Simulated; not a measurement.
# CrSe₂: which moments are parallel?

CrSe₂ in the trigonal space group P3̄m1. Collinear spins, PBEsol+U. Red arrows stand for moments up, blue ones for moments down; the arrows' direction in space is only a way to draw them. Other atoms are drawn small. Thin lines mark a cell that repeats in the calculation.

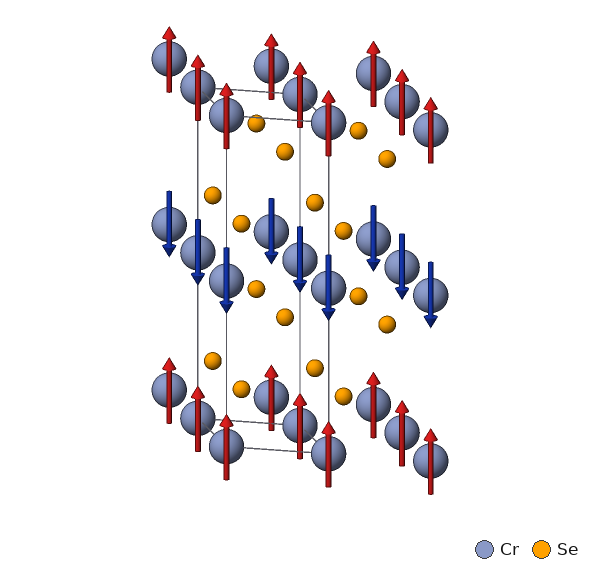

The Cr atoms carry 3.00 μB each, as the program attributes them to the atoms. Weaker moments, up to 0.25 μB on Se, have no arrow. Counted once each, as many moments point up as down, so the order is antiferromagnetic; the picture shows some atoms more than once. Seen from any one Cr atom, all six Cr at 3.53 Å are parallel; both Cr at 5.77 Å are antiparallel; all six Cr at 6.11 Å are parallel. Whether this order is the lowest in energy takes runs of other orders to tell.

Measured cost: 5.8 s on 2 threads of Arm Neoverse V2, shared host (SCF, PBEsol+U, spin-polarised, CrSe2, 6 atoms, k-mesh 8×8×2, cutoff 420 eV).
